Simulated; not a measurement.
## BaZrO3: what the settings do to the optical spectrum

Aim: to see which settings the spectrum of BaZrO3 depends on, and what each costs.

Method: DFT, PBE, plane-wave PAW, default files, scalar-relativistic, independent-particle optical response without local fields.

## (1) Starting point

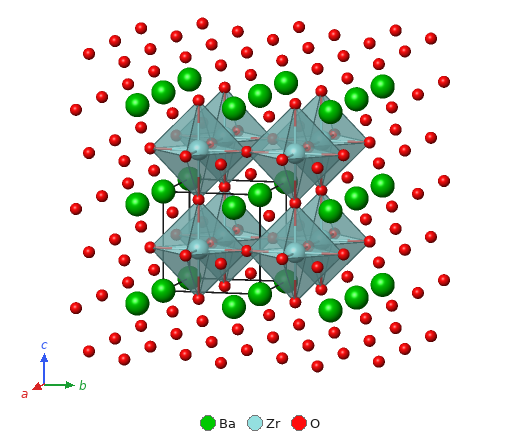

The starting structure, seen slightly off an axis (barium green, zirconium light teal, oxygen red). 2×2×2 cells are drawn. Some periodic images of atoms are drawn too.

## (2) Spectrum

With the density converged, the vertical transitions are summed over the zone.

Input file input.yaml:

```yaml
crystal:
  lattice:
    - [4.19134, 0.0, 0.0]
    - [0.0, 4.19134, 0.0]
    - [0.0, 0.0, 4.19134]
  atoms:
    - { symbol: Ba, position: [0.0, 0.0, 0.0] }
    - { symbol: Zr, position: [0.5, 0.5, 0.5] }
    - { symbol: O, position: [0.5, 0.5, 0.0] }
    - { symbol: O, position: [0.5, 0.0, 0.5] }
    - { symbol: O, position: [0.0, 0.5, 0.5] }
kpoints:
  mp_grid: { grid: [5, 5, 5] }
scf:
  occupations: { method: fixed }
hamiltonian:
  xc: pbe
  pseudopotentials: { kind: paw }
output:
  optics:
    e_range: [0, 22]
    de: 0.05
    sigma: 0.1
    nscf_kmesh: { grid: [8, 8, 8] }
    bands: { spectra_wanted_up_to: 22 }
```

Launch:

```
$ dft run input.yaml --threads 4 --pin off --max-ram 8192MiB --backend cpu --events-out ev --progress --plain --runs-dir out
```

Numbers of over 12 decimals in the logs are rounded to 6 here.

The program printed:

```text
[...]
Crystal: 5 atoms, lattice volume = 73.631 Å³
Basis set: ecut = 420 eV, 1419 PW (Γ)
Bands: 25, of which v1, the nominal top of the filled ones, is band 20 counted from 1 (19 counted from 0)
[...]
Space group: Pm-3m (ITA 221), of the structure as read, at distance tolerance 4.2e-5 Å
k-points: 10 of 125
[...]
preconditioner: auto → Resta (q_TF=auto, 2.464 Å⁻¹)  ε∞=3.7  [insulator: Δε(μ)=3.333 eV  Ē_g=16.142 eV  n_scr=18 (ndim 8)  ℏωp=26.7 eV  f_vac=0.000  ε∞_Penn≈3.7]
[...]
SCF 1 converged in 10 iterations: F = -11844.669869 eV  dr2 = 7.74e-14
[...]
SCF converged after 10 iterations
Free energy (F): -11844.669869 eV
[...]
Fermi energy:    9.724840 eV
[...]
(head of the table of spectra)
# eps_inf(xx yy zz) = 4.985643 4.985643 4.985643
# eps_inf_bands = all
# eps_inf_summed_bands(xx yy zz) = 4.932874 4.932874 4.932874
# eps_inf_completed(xx yy zz) = 4.985643 4.985643 4.985643
# k_sum = mesh_cells
# eps2_relative_error = 0.0007
# eps_inf_relative_error = 0.0038
# f_sum_n_eff(xx yy zz) = 30.014753 30.014753 30.014753 of n_electrons = 40.000000
# f_sum_n_eff_momentum_only(xx yy zz) = 27.652160 27.652160 27.652160
# n_bands = 65
# n_bands_set_by = photon_energy
# valid_up_to_ev = 28.887103
# evaluated_top_ev = 80.350000
# all_electron_strengths = true
# band_completion = completed
# lanczos_steps = 7
# wanted_up_to_ev = 22.000000
# change_inside_cells = 0.0006 (estimated)
```

It took 14 s on 4 threads of Arm Neoverse V2, shared host; peak memory 1.1 GiB; 54 s of CPU time.

Numbers from this step:

| Quantity | Value |
| --- | --- |
| electronic dielectric constant ε∞, mean over x, y and z (by symmetry where fewer were run) | 4.986 |
| absorption onset, first axis (α over 10⁴ cm⁻¹, or the direct gap if that lies higher) | 3.491 eV |
| main peak of Im epsilon, first axis | 6.288 eV |
| photocurrent from vertical transitions in a film 500 nm thick on a perfect mirror (two passes), AM1.5G, no front reflection, all carriers collected | 0.4452 mA/cm² |
| least direct gap on the mesh | 3.435 eV |
| bands summed | 65 |
| spectra valid up to | 28.89 eV |
| program's estimate of the k-sum error in Im epsilon | 0.07 % |
| electrons in the f-sum | 30.01 |

The Im ε, any direction has structure finer than the step of the table below, so its rows give means over 2 eV, whole bins alone (the curve runs from 0 to 22 eV). Peaks (eV: height): 6.3: 9.45, 8.0: 8.03, 9.4: 7.19, 19.0: 4.70.

Im ε, any direction against photon energy; means over each step:

```
photon energy (eV)  Im ε, any direction
                 2                    0
                 4                 1.28
                 6                 5.43
                 8                 4.77
                10                 5.14
                12                 1.56
                14                0.788
                16                 1.80
                18                 3.52
                20                 1.88
```

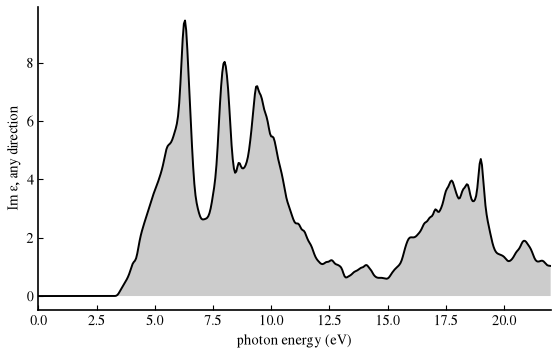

Im ε, any direction against photon energy.

## (3) Sum at the mesh points, 8×8×8

Without k·p interpolation the sum runs over the mesh points alone, as most programs do it; it is cheaper and noisier.

Edit input.yaml of step 2 so:

```diff
@@ -24,2 +24,3 @@
     nscf_kmesh: { grid: [8, 8, 8] }
+    kdotp_interpolation: "off"
     bands: { spectra_wanted_up_to: 22 }
```

The program printed:

```text
[...]
Crystal: 5 atoms, lattice volume = 73.631 Å³
Basis set: ecut = 420 eV, 1419 PW (Γ)
Bands: 25, of which v1, the nominal top of the filled ones, is band 20 counted from 1 (19 counted from 0)
[...]
k-points: 10 of 125
[...]
SCF 1 converged in 10 iterations: F = -11844.669869 eV  dr2 = 7.74e-14
[...]
SCF converged after 10 iterations
Free energy (F): -11844.669869 eV
[...]
Fermi energy:    9.724840 eV
[...]
(head of the table of spectra)
# eps_inf(xx yy zz) = 4.985846 4.985846 4.985846
# eps_inf_bands = all
# eps_inf_summed_bands(xx yy zz) = 4.933077 4.933077 4.933077
# eps_inf_completed(xx yy zz) = 4.985846 4.985846 4.985846
# k_sum = mesh_points (output.optics.kdotp_interpolation: off)
# eps_inf_relative_error = 0.0055
# f_sum_n_eff(xx yy zz) = 30.010414 30.010414 30.010414 of n_electrons = 40.000000
# f_sum_n_eff_momentum_only(xx yy zz) = 27.649201 27.649201 27.649201
# n_bands = 65
# n_bands_set_by = photon_energy
# valid_up_to_ev = 28.887103
# evaluated_top_ev = 80.250000
# all_electron_strengths = true
# band_completion = completed
# lanczos_steps = 7
# wanted_up_to_ev = 22.000000
```

Run time: 5.5 s. Hardware: 4 threads; peak memory 0.48 GiB; 19 s of CPU time.

The sum runs over mesh points 0.19 Å⁻¹ apart with no interpolation, so peaks are partly noise of the mesh and static values carry its error.

The Im ε has structure finer than the step of the table below, so its rows give means over 2 eV, whole bins alone (the curve runs from 0 to 22 eV). Peaks (eV: height): base run 6.3: 9.45, 8.0: 8.03, 9.4: 7.19, 19.0: 4.70; sum at the mesh points, 8×8×8 4.8: 5.12, 5.5: 7.09, 6.3: 11.7, 7.8: 8.93, 9.5: 7.33, 10.2: 6.61, 19.0: 4.37.

The runs together. Im ε against photon energy; means over each step:

```csv
photon energy (eV),base run,"sum at the mesh points, 8×8×8"
2,0,0
4,1.28,1.42
6,5.43,5.34
8,4.77,4.71
10,5.14,5.21
12,1.56,1.52
14,0.788,0.792
16,1.80,1.79
18,3.52,3.52
20,1.88,1.88
```

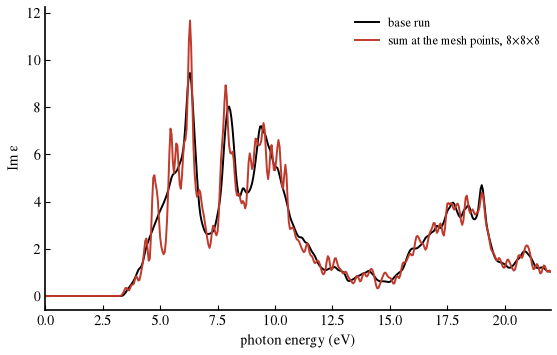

Im ε against photon energy.

ε∞ stays at 4.99 and the least direct gap stays at 3.43 eV, in 38 % of the base run's time.

## (4) Norm-conserving files

Norm-conserving potentials need a higher cutoff and treat the core region otherwise than PAW, so they check the potentials.

This step: DFT, PBE, plane waves, norm-conserving files, scalar-relativistic, independent-particle optical response without local fields.

Edit input.yaml of step 3 so:

```diff
@@ -17,3 +17,3 @@
   xc: pbe
-  pseudopotentials: { kind: paw }
+  pseudopotentials: { kind: nc }
 output:
@@ -24,3 +24,2 @@
     nscf_kmesh: { grid: [8, 8, 8] }
-    kdotp_interpolation: "off"
     bands: { spectra_wanted_up_to: 22 }
```

The program printed:

```text
[...]
Crystal: 5 atoms, lattice volume = 73.631 Å³
Basis set: ecut = 1240 eV, 7153 PW (Γ)
Bands: 25, of which v1, the nominal top of the filled ones, is band 20 counted from 1 (19 counted from 0)
[...]
k-points: 10 of 125
[...]
SCF 1 converged in 8 iterations: F = -3540.393842 eV  dr2 = 1.47e-8
[...]
SCF converged after 8 iterations
Free energy (F): -3540.393842 eV
[...]
Fermi energy:    9.787031 eV
[...]
(head of the table of spectra)
# eps_inf(xx yy zz) = 4.993133 4.993133 4.993133
# eps_inf_bands = all
# eps_inf_summed_bands(xx yy zz) = 4.944058 4.944058 4.944058
# eps_inf_completed(xx yy zz) = 4.993133 4.993133 4.993133
# k_sum = mesh_cells
# eps2_relative_error = 0.0007
# eps_inf_relative_error = 0.0039
# f_sum_n_eff(xx yy zz) = 30.583729 30.583729 30.583729 of n_electrons = 40.000000
# f_sum_n_eff_momentum_only(xx yy zz) = 31.624974 31.624974 31.624974
# n_bands = 66
# n_bands_set_by = photon_energy
# valid_up_to_ev = 29.446709
# evaluated_top_ev = 81.000000
# band_completion = completed
# lanczos_steps = 12
# wanted_up_to_ev = 22.000000
# change_inside_cells = 0.0006 (estimated)
```

The job ended after 39 s (4 threads; peak memory 1.7 GiB; 2.5 min of CPU time).

Numbers from this step:

* electronic dielectric constant ε∞, mean over x, y and z (by symmetry where fewer were run): 4.993
* absorption onset, first axis (α over 10⁴ cm⁻¹, or the direct gap if that lies higher): 3.489 eV
* main peak of Im epsilon, first axis: 6.291 eV
* photocurrent from vertical transitions in a film 500 nm thick on a perfect mirror (two passes), AM1.5G, no front reflection, all carriers collected: 0.4473 mA/cm²
* least direct gap on the mesh: 3.433 eV
* bands summed: 66
* spectra valid up to: 29.45 eV
* electrons in the f-sum: 30.58

The Im ε has structure finer than the step of the table below, so its rows give means over 1 eV, whole bins alone (the curve runs from 0 to 22 eV). Peaks (eV: height): base run 6.3: 9.45, 8.0: 8.03, 9.4: 7.19, 19.0: 4.70; norm-conserving files 6.3: 9.41, 8.0: 8.00, 9.4: 7.22, 19.0: 4.85.

The runs together. Table of Im ε by photon energy; means over each step:

| photon energy (eV) | base run | norm-conserving files |
| --- | --- | --- |
| 2 | 0 | 0 |
| 3 | 0.0113 | 0.0115 |
| 4 | 1.05 | 1.05 |
| 5 | 3.62 | 3.61 |
| 6 | 6.78 | 6.75 |
| 7 | 3.37 | 3.35 |
| 8 | 5.89 | 5.87 |
| 9 | 5.38 | 5.38 |
| 10 | 5.56 | 5.60 |
| 11 | 2.76 | 2.76 |
| 12 | 1.39 | 1.39 |
| 13 | 0.927 | 0.901 |
| 14 | 0.903 | 0.902 |
| 15 | 0.730 | 0.737 |
| 16 | 1.86 | 1.88 |
| 17 | 2.85 | 2.90 |
| 18 | 3.68 | 3.76 |
| 19 | 3.34 | 3.45 |
| 20 | 1.39 | 1.41 |
| 21 | 1.59 | 1.61 |

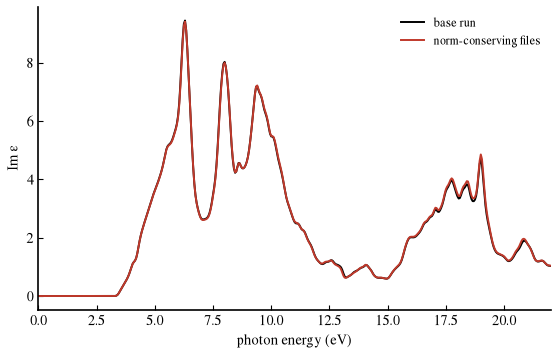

Im ε, plotted against photon energy.

ε∞ stays at 4.99, the least direct gap stays at 3.43 eV, the onset stays at 3.49 eV and the main peak stays at 6.29 eV, at 2.7 times the base run's time.

## (5) Cost and result

Times are for 4 threads of Arm Neoverse V2, shared host. Results by setting:

| no. | run | electronic dielectric constant ε∞, mean over x, y and z (by symmetry where fewer were run) | least direct gap on the mesh (eV) | time | memory (GiB) |
| --- | --- | --- | --- | --- | --- |
| 1 | spectrum | 4.986 | 3.435 | 14 s | 1.1 |
| 2 | sum at the mesh points, 8×8×8 (k not converged) | 4.986 | 3.435 | 5.5 s | 0.48 |
| 3 | norm-conserving files | 4.993 | 3.433 | 39 s | 1.7 |

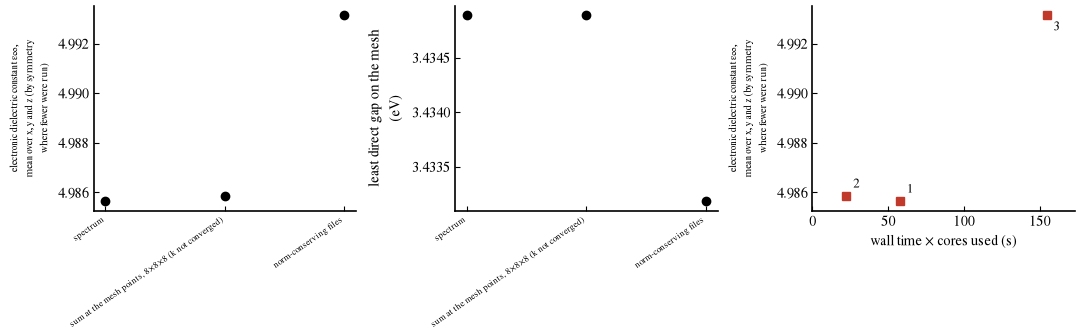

The series as plots; the last panel sets the first result against cost, with the runs numbered as in the table.

## (6) Outcome

| Property | Result |
| --- | --- |
| electronic dielectric constant ε∞, mean over x, y and z (by symmetry where fewer were run) (independent particles) | 4.99 |
| absorption onset, first axis (α over 10⁴ cm⁻¹, or the direct gap if that lies higher) | 3.49 eV |
| main peak of Im epsilon, first axis | 6.29 eV |
| photocurrent from vertical transitions in a film 500 nm thick on a perfect mirror (two passes), AM1.5G, no front reflection, all carriers collected | 0.445 mA/cm² |

In words: ε∞ changes by under 1 % in “norm-conserving files” and “sum at the mesh points, 8×8×8”. The absorption coefficient passes 10⁴ cm⁻¹ at 3.49 eV, in the ultraviolet, so the visible is passed. Excitons and phonon-assisted transitions are missing, and so are local fields; PBE gaps are as a rule too small, which pulls the onset down and ε∞ up. In the base run ε includes the program's bounded estimate of what the bands above those summed add. Spin-orbit coupling is left out although heavy atoms are present.

[Logs are printed without paths, hosts, clocks, repeated set-up lines and the standing remarks that a program may print on its own settings, such as how far it seeks lower states.]

[Hosts, paths, dates, database ids (printed as entryN), source tags and the programs' standing remarks are cut or masked in the printed files.]
